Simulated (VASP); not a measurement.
# GeH4 on the (0 0 1) face of MoSe2

Wanted: the adsorption energy and geometry of GeH4 on the (0 0 1) face of MoSe2. The molecule starts over a bridge site, tilted. The start is a cell from a database of measured crystal structures.

Program: VASP 6.6.1. Level of theory: PBE with D3, no spin polarisation; plane waves and PAW (Se, Mo_sv), in the first sound run; inputs show where later runs differ. Results are calculated unless marked as measured.

### Step 1. Set-up

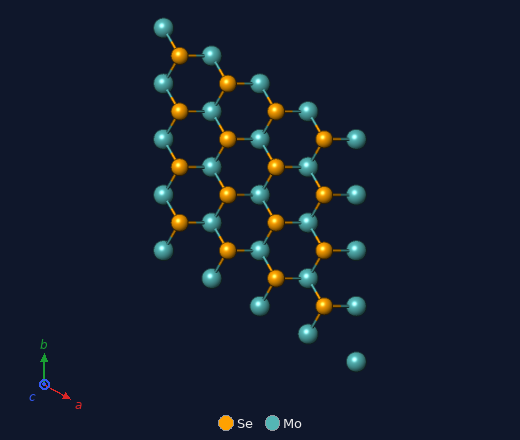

Start, viewed from above; selenium orange, molybdenum teal. 2×2×1 cells are drawn. Bonds to atoms that aren't drawn are left out. Some periodic images of atoms are drawn too.

The cell holds 12 atoms: 8 Se and 4 Mo. Cell: a = 6.584 Å, b = 6.584 Å, c = 23.403 Å, α = 90.0°, β = 90.0°, γ = 120.0°. It derives from MoSe2. Vacuum lies along c.

Coordinates:

```xyz
12
Lattice="6.5840 0.0000 0.0000 -3.2920 5.7019 0.0000 0.0000 0.0000 23.4033" Properties=species:S:1:pos:R:3
Se    3.2920    1.9006    8.3200
Se    1.6460    4.7516    8.3200
Se    0.0000    1.9006    8.3200
Se   -1.6460    4.7516    8.3200
Se    3.2920    1.9006   11.6796
Se    1.6460    4.7516   11.6796
Se    0.0000    1.9006   11.6796
Se   -1.6460    4.7516   11.6796
Mo    1.6460    2.8510   10.0000
Mo    3.2920    0.0000   10.0000
Mo   -1.6460    2.8510   10.0000
Mo    0.0000    0.0000   10.0000
```

### Step 2. Potential and states of the slab

A static run writes the electrostatic potential without exchange and correlation (LVHAR), which is flat in the vacuum and gives the level to count from. The dipole correction cancels the field that unlike faces would set up across the vacuum.

Input file INCAR:

```
SYSTEM = MoSe2
PREC = Normal
ENCUT = 320
EDIFF = 1E-06
NELM = 120
ISMEAR = 0
SIGMA = 0.05
LREAL = Auto
ALGO = Fast
GGA = PE
IVDW = 11
NBANDS = 80
LORBIT = 11
LWAVE = .FALSE.
LCHARG = .TRUE.
IDIPOL = 3
LDIPOL = .TRUE.
DIPOL = 0.5 0.5 0.427
LVHAR = .TRUE.
LVACPOTAV = .TRUE.
LELF = .TRUE.
NEDOS = 1500
```

Input file POSCAR:

```
MoSe2
1.0
    6.5840037852      0.0000000000      0.0000000000
   -3.2920018926      5.7019145366      0.0000000000
    0.0000000000      0.0000000000     23.4033359994
Se Mo
8 4
Direct
    0.6666666700      0.3333333300      0.3555048700
    0.6666666700      0.8333333300      0.3555048700
    0.1666666700      0.3333333300      0.3555048700
    0.1666666700      0.8333333300      0.3555048700
    0.6666666700      0.3333333300      0.4990584787
    0.6666666700      0.8333333300      0.4990584787
    0.1666666700      0.3333333300      0.4990584787
    0.1666666700      0.8333333300      0.4990584787
    0.5000000000      0.5000000000      0.4272916450
    0.5000000000      0.0000000000      0.4272916450
    0.0000000000      0.5000000000      0.4272916450
    0.0000000000      0.0000000000      0.4272916450
```

Input file KPOINTS:

```
Automatic mesh
0
Gamma
3 3 1
0 0 0
```

PAW data sets: Se and Mo_sv (PBE family, release 64).

Started as:

```bash
$ mpirun -np 4 vasp_std
```

The program printed:

```text
[banner, memory and clock lines left out]
running    4 mpi-ranks, on    1 nodes
 distrk:  each k-point on    4 cores,    1 groups
 distr:  one band on    1 cores,    4 groups

 POSCAR found type information on POSCAR SeMo
 POSCAR found :  2 types and      12 ions
 LDA part: xc-table for (Slater+PW92), standard interpolation
 POSCAR, INCAR and KPOINTS ok, starting setup
 FFT: planning ... GRIDC
 FFT: planning ... GRID_SOFT
 FFT: planning ... GRID
 WAVECAR not read
 entering main loop
       N       E                     dE             d eps       ncg     rms          rms(c)
DAV:   1     0.605772508420E+03    0.60577E+03   -0.41510E+04   608   0.696E+02
DAV:   2    -0.238421842816E+02   -0.62961E+03   -0.60891E+03   672   0.200E+02
DAV:   3    -0.825856293513E+02   -0.58743E+02   -0.57704E+02   608   0.552E+01
DAV:   4    -0.839817480729E+02   -0.13961E+01   -0.13908E+01   576   0.873E+00
DAV:   5    -0.840062730808E+02   -0.24525E-01   -0.24512E-01   576   0.112E+00    0.341E+01
RMM:   6    -0.814574740434E+02    0.25488E+01   -0.15322E+01   531   0.114E+01    0.101E+01
RMM:   7    -0.805421169947E+02    0.91536E+00   -0.37751E+00   525   0.543E+00    0.941E+00
RMM:   8    -0.799001668016E+02    0.64195E+00   -0.14933E+00   536   0.385E+00    0.126E+00
RMM:   9    -0.798912833138E+02    0.88835E-02   -0.12942E-01   585   0.994E-01    0.643E-01
RMM:  10    -0.798870389512E+02    0.42444E-02   -0.19674E-02   600   0.413E-01    0.196E-01
RMM:  11    -0.798861354958E+02    0.90346E-03   -0.61120E-03   612   0.196E-01    0.656E-02
RMM:  12    -0.798862776263E+02   -0.14213E-03   -0.21573E-03   623   0.976E-02    0.387E-02
RMM:  13    -0.798870127383E+02   -0.73511E-03   -0.57644E-04   621   0.503E-02    0.179E-02
RMM:  14    -0.798877331499E+02   -0.72041E-03   -0.20210E-04   628   0.295E-02    0.153E-02
RMM:  15    -0.798885312375E+02   -0.79809E-03   -0.16494E-04   591   0.189E-02    0.119E-02
RMM:  16    -0.798888838931E+02   -0.35266E-03   -0.21982E-05   575   0.104E-02    0.536E-03
RMM:  17    -0.798891189897E+02   -0.23510E-03   -0.96165E-06   512   0.688E-03    0.830E-03
RMM:  18    -0.798891806181E+02   -0.61628E-04   -0.47909E-06   479   0.418E-03    0.211E-03
RMM:  19    -0.798892060074E+02   -0.25389E-04   -0.97009E-07   433   0.232E-03    0.457E-04
RMM:  20    -0.798892134951E+02   -0.74877E-05   -0.38448E-07   385   0.121E-03    0.552E-04
RMM:  21    -0.798892149261E+02   -0.14310E-05   -0.67363E-08   252   0.613E-04    0.120E-04
RMM:  22    -0.798892154081E+02   -0.48200E-06   -0.23679E-08   216   0.533E-04
|                                                                             |
|           W    W    AA    RRRRR   N    N  II  N    N   GGGG   !!!           |
|           W    W   A  A   R    R  NN   N  II  NN   N  G    G  !!!           |
|           W    W  A    A  R    R  N N  N  II  N N  N  G       !!!           |
|           W WW W  AAAAAA  RRRRR   N  N N  II  N  N N  G  GGG   !            |
|           WW  WW  A    A  R   R   N   NN  II  N   NN  G    G                |
|           W    W  A    A  R    R  N    N  II  N    N   GGGG   !!!           |
|                                                                             |
|     Did not find any points to average over, which means that no vacuum     |
|     field-free region was found. Please increase the size of  your cell     |
|     in the dimension of the dipole correction to obtain accurate            |
|     workfunction values.                                                    |
|                                                                             |

   1 F= -.82231883E+02 E0= -.82231883E+02  d E =-.142068E-10
```

The job ended after 22 s (4 MPI ranks of AMD EPYC 9R14 (Zen 4), shared host; peak memory 0.68 GiB).

Lines that name or quote the potential files are left out of all logs, and their timing lines are given in words.

From OUTCAR (step 2):

```text
ion  position               nearest neighbor table
   1  0.667  0.333  0.356-  11 2.54  10 2.54   9 2.54
   2  0.667  0.833  0.356-  12 2.54   9 2.54  10 2.54
   3  0.167  0.333  0.356-   9 2.54  12 2.54  11 2.54
   4  0.167  0.833  0.356-  10 2.54  11 2.54  12 2.54
   5  0.667  0.333  0.499-  11 2.54  10 2.54   9 2.54
   6  0.667  0.833  0.499-  12 2.54   9 2.54  10 2.54
   7  0.167  0.333  0.499-   9 2.54  12 2.54  11 2.54
   8  0.167  0.833  0.499-  10 2.54  11 2.54  12 2.54
   9  0.500  0.500  0.427-   7 2.54   6 2.54   5 2.54   3 2.54   2 2.54   1 2.54  11 3.29  11 3.29
                            12 3.29  10 3.29  10 3.29  12 3.29
  10  0.500  0.000  0.427-   8 2.54   5 2.54   6 2.54   4 2.54   1 2.54   2 2.54  12 3.29  12 3.29
                             9 3.29   9 3.29  11 3.29  11 3.29
  11  0.000  0.500  0.427-   5 2.54   8 2.54   7 2.54   1 2.54   4 2.54   3 2.54   9 3.29   9 3.29
                            12 3.29  12 3.29  10 3.29  10 3.29
  12  0.000  0.000  0.427-   6 2.54   7 2.54   8 2.54   2 2.54   3 2.54   4 2.54  10 3.29  10 3.29
                            11 3.29  11 3.29   9 3.29   9 3.29

  LATTYP: Found a hexagonal cell.
 ALAT       =     6.5840037852
 C/A-ratio  =     3.5545751131

 Subroutine GETGRP returns: Found  6 space group operations
 (whereof  6 operations were pure point group operations)

The static configuration has the point symmetry C_3v.

 Found      3 irreducible k-points:

   k-points           NKPTS =      3   k-points in BZ     NKDIM =      3   number of bands    NBANDS=     80

   dimension x,y,z NGX =    30 NGY =   30 NGZ =  108
   dimension x,y,z NGXF=    60 NGYF=   60 NGZF=  216

   ENCUT  =  320.0 eV  23.52 Ry    4.85 a.u.   9.60  9.60 34.14*2*pi/ulx,y,z

   NELECT =     104.0000    total number of electrons

 k-points in reciprocal lattice and weights: Automatic mesh
   0.00000000  0.00000000  0.00000000       0.111
   0.33333333 -0.00000000  0.00000000       0.667
   0.33333333  0.33333333  0.00000000       0.222

 dipolmoment           0.000000      0.000000      0.000085 electrons x Angstroem

 average (electrostatic) potential at core
       1 -60.2565       2 -60.2565       3 -60.2565       4 -60.2565       5 -60.2564
       6 -60.2564       7 -60.2564       8 -60.2564       9 -83.7180      10 -83.7180
      11 -83.7180      12 -83.7180

 E-fermi :  -1.9300

 k-point     1 :       0.0000    0.0000    0.0000
  band No.  band energies     occupation
    ...
     48      -2.8773      2.00000
     49      -2.7643      2.00000
     50      -2.7643      2.00000
     51      -2.7643      2.00000
     52      -2.5062      2.00000
     53      -0.2097      0.00000
     54      -0.2097      0.00000
     55      -0.2097      0.00000
     56       0.1853      0.00000
     57       0.1853      0.00000
    ...

 k-point     2 :       0.3333   -0.0000    0.0000
  band No.  band energies     occupation
    ...
     48      -3.1772      2.00000
     49      -3.1128      2.00000
     50      -2.6697      2.00000
     51      -2.5435      2.00000
     52      -2.5435      2.00000
     53      -0.2567      0.00000
     54      -0.2567      0.00000
     55      -0.2405      0.00000
     56      -0.1305      0.00000
     57      -0.1150      0.00000
    ...

 k-point     3 :       0.3333    0.3333    0.0000
  band No.  band energies     occupation
    ...
     48      -3.1874      2.00000
     49      -2.8810      2.00000
     50      -2.8810      2.00000
     51      -2.8810      2.00000
     52      -2.1530      2.00000
     53      -0.6192      0.00000
     54      -0.5733      0.00000
     55      -0.5733      0.00000
     56      -0.5733      0.00000
     57       0.0560      0.00000
    ...

 Edisp (eV)   -2.34267

  Total      -0.13813    -0.13813    -0.93637     0.00000     0.00000    -0.00000
  in kB      -0.25189    -0.25189    -1.70754     0.00000     0.00000    -0.00000
  external pressure =       -0.74 kB  Pullay stress =        0.00 kB

  energy-cutoff  :      320.00
  volume of cell :      878.59
      direct lattice vectors                 reciprocal lattice vectors
     6.584003785  0.000000000  0.000000000     0.151883266  0.087689845  0.000000000
    -3.292001893  5.701914537  0.000000000     0.000000000  0.175379689  0.000000000
     0.000000000  0.000000000 23.403335999     0.000000000  0.000000000  0.042728951

 POSITION                                       TOTAL-FORCE (eV/Angst)
 -----------------------------------------------------------------------------------
      3.29200      1.90064      8.32000         0.000000      0.000000      0.030008
      1.64600      4.75160      8.32000         0.000000      0.000000      0.030008
      0.00000      1.90064      8.32000         0.000000      0.000000      0.030008
     -1.64600      4.75160      8.32000         0.000000      0.000000      0.030008
      3.29200      1.90064     11.67963        -0.000000     -0.000000     -0.024197
      1.64600      4.75160     11.67963        -0.000000     -0.000000     -0.024197
      0.00000      1.90064     11.67963        -0.000000     -0.000000     -0.024197
     -1.64600      4.75160     11.67963        -0.000000     -0.000000     -0.024197
      1.64600      2.85096     10.00005         0.000000      0.000000     -0.005811
      3.29200      0.00000     10.00005         0.000000      0.000000     -0.005811
     -1.64600      2.85096     10.00005         0.000000      0.000000     -0.005811
      0.00000      0.00000     10.00005         0.000000      0.000000     -0.005811
 -----------------------------------------------------------------------------------
    total drift:                               -0.000079      0.000045     -0.021893

  FREE ENERGIE OF THE ION-ELECTRON SYSTEM (eV)
  ---------------------------------------------------
  free  energy   TOTEN  =       -82.2318826982 eV

  energy  without entropy=      -82.2318826982  energy(sigma->0) =      -82.23188270

 vacuum level on the upper side and lower side of the slab         3.130         3.130

 total charge
# of ion       s       p       d       tot
------------------------------------------
    1        1.478   2.325   0.061   3.865
    2        1.478   2.325   0.061   3.865
    3        1.478   2.325   0.061   3.865
    4        1.478   2.325   0.061   3.865
    5        1.478   2.326   0.061   3.865
    6        1.478   2.326   0.061   3.865
    7        1.478   2.326   0.061   3.865
    8        1.478   2.326   0.061   3.865
    9        2.272   6.182   3.926  12.380
   10        2.272   6.182   3.926  12.380
   11        2.272   6.182   3.926  12.380
   12        2.272   6.182   3.926  12.380
--------------------------------------------------
tot         20.911  43.333  16.194  80.438
```

This run has no spin polarisation, although Mo can carry a moment. The gap is read on the k-mesh alone, so it is an upper bound where the band edges lie off the mesh. LASPH is off, so gradient terms of the non-spherical density inside the spheres are left out; for open d or f shells this can shift gaps and moments.

A gap read on the k-mesh alone can miss the band edges.

Numbers from this step:

* electronic cycles: 22
* electrons: 104
* free energy (TOTEN): -82.2319 eV
* Fermi energy: -1.93 eV
* metallic: no
* dipole moment: 0, 0, 8.50e-5 e·Å
* vacuum levels: 3.13, 3.13 eV
* ionisation potential: 5.283 eV
* electron affinity: 3.749 eV
* gap on the k-mesh: 1.534 eV
* least direct gap on the k-mesh: 1.534 eV

The density of states has structure finer than the step of the table below, so its rows give means over 2 eV, whole bins alone (the curve runs from -12.0 to 9.53 eV). Peaks (eV: height): total -1.7: 54.2, -1.0: 43.3, 1.9: 44.0, 2.3: 34.6; Se p -4.6: 9.43, -3.0: 11.1, -1.7: 20.6, -1.0: 15.9; Se d 3.0: 1.08, 6.3: 3.11, 6.8: 1.08, 7.2: 1.76; Mo s -5.1: 1.74, 5.5: 1.65, 6.3: 4.32, 7.2: 3.96; Mo d -1.7: 14.3, 1.9: 29.6, 2.4: 23.2, 4.0: 15.9.

Density of states against energy, zero at the valence-band top; means over each step; values in states/eV/cell:

```
energy (eV)  total   Se p    Se d     Mo s   Mo d
         -8      0      0       0        0      0
         -6   2.18  0.715  0.0134    0.142  0.279
         -4   9.50   3.24  0.0691    0.238   1.87
         -2   11.2   4.01   0.106   0.0577   3.17
          0   5.16   1.27  0.0491   0.0226   2.30
          2   10.8   1.75   0.198   0.0594   6.24
          4   5.38   1.44   0.100  0.00473   2.36
          6   8.05  0.249   0.308    0.393  0.309
          8   3.76  0.182   0.235    0.283  0.124
```

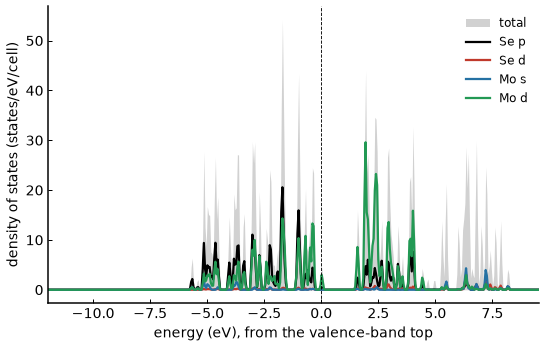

Density of states, plotted against energy.

Zero at the Fermi level. Planar average of the electrostatic potential against height:

```
height (Å)  planar average of the electrostatic potential (eV)
         0                                                5.06
         1                                                5.06
         2                                                5.06
         3                                                5.06
         4                                                5.06
         5                                                5.06
         6                                                5.01
         7                                                4.00
         8                                               -8.86
         9                                               -6.17
        10                                               -15.9
        11                                               -6.24
        12                                               -8.85
        13                                                4.01
        14                                                5.01
        15                                                5.06
        16                                                5.06
        17                                                5.06
        18                                                5.06
        19                                                5.06
        20                                                5.06
        21                                                5.06
        22                                                5.06
        23                                                5.06
```

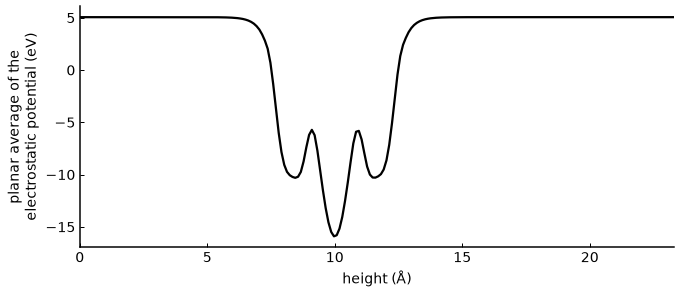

Planar average of the electrostatic potential, plotted against height.

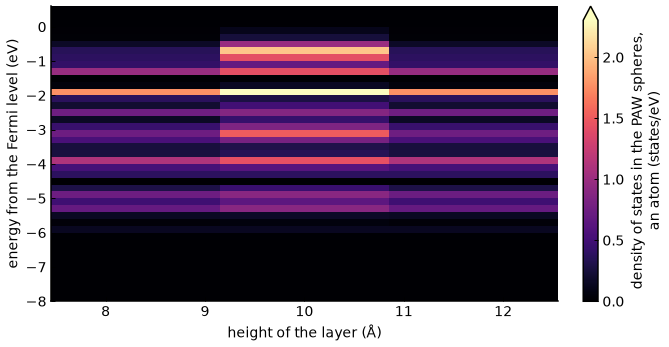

Density of states in the PAW spheres, an atom over height of the layer and energy from the Fermi level.

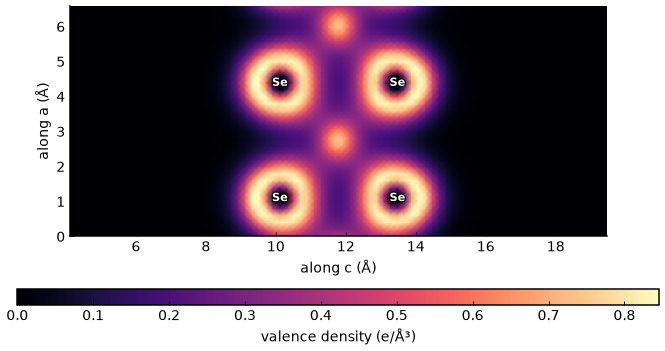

Valence density in the ca plane at fractional y = 0.333, with atoms of Se within 0.2 Å of it. It is the smooth field of the valence electrons, not physical close to the nuclei. The far vacuum is left out of the map.

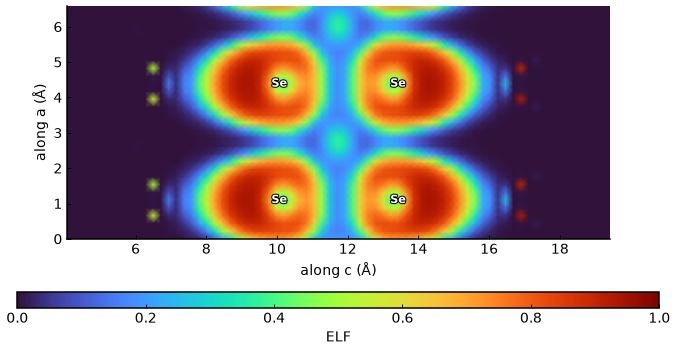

ELF in the ca plane at fractional y = 0.333, with atoms of Se within 0.2 Å of it. It is the smooth field of the valence electrons, not physical close to the nuclei. The far vacuum is left out of the map.

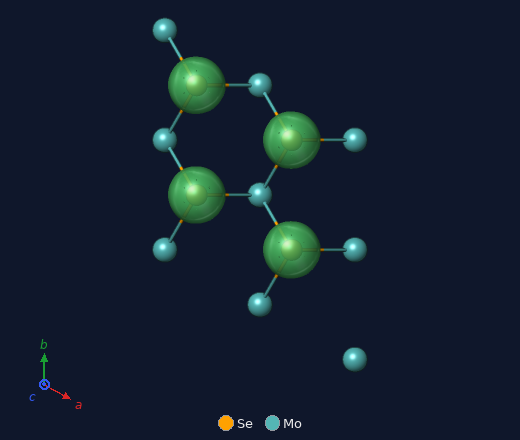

Surface of ELF = 0.85. Bonds to atoms that aren't drawn are left out.

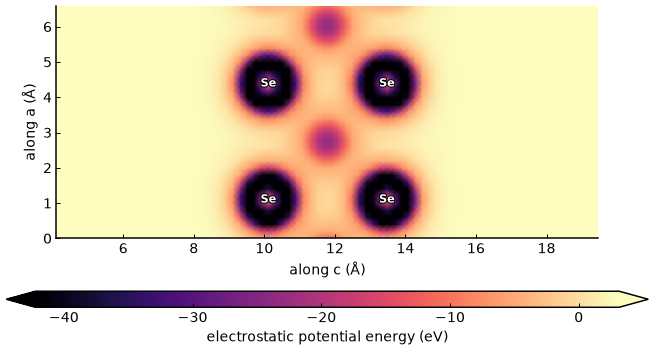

Electrostatic potential energy in the ca plane at fractional y = 0.333, with atoms of Se within 0.2 Å of it. With pseudopotentials it is smooth inside the atoms' cores, unlike the true potential. The far vacuum is left out of the map.

The map of layer states is cut here 0.5 eV above the Fermi level, so it leaves out the states above that.

The vacuum levels are read from the flat parts of the potential; both faces agree, as the slab has next to no dipole.

The program found no field-free point at its default tolerance, but its printed level agrees with the flat part of the planar average.

(Continued in part 2 of 2.)

[Lines on the potential files, build, host, timing and source positions are cut from VASP's logs without a mark.]

[Logs are printed without paths, hosts, clocks, repeated set-up lines and the standing remarks that a program may print on its own settings, such as how far it seeks lower states.]

[Hosts, paths, dates, database ids (printed as entryN), source tags and the programs' standing remarks are cut or masked in the printed files.]

[Runs that stopped without an error message from VASP are left out.]

[In band tables of VASP the shares of atoms and orbitals are scaled to a sum of 1 inside the atoms' spheres.]
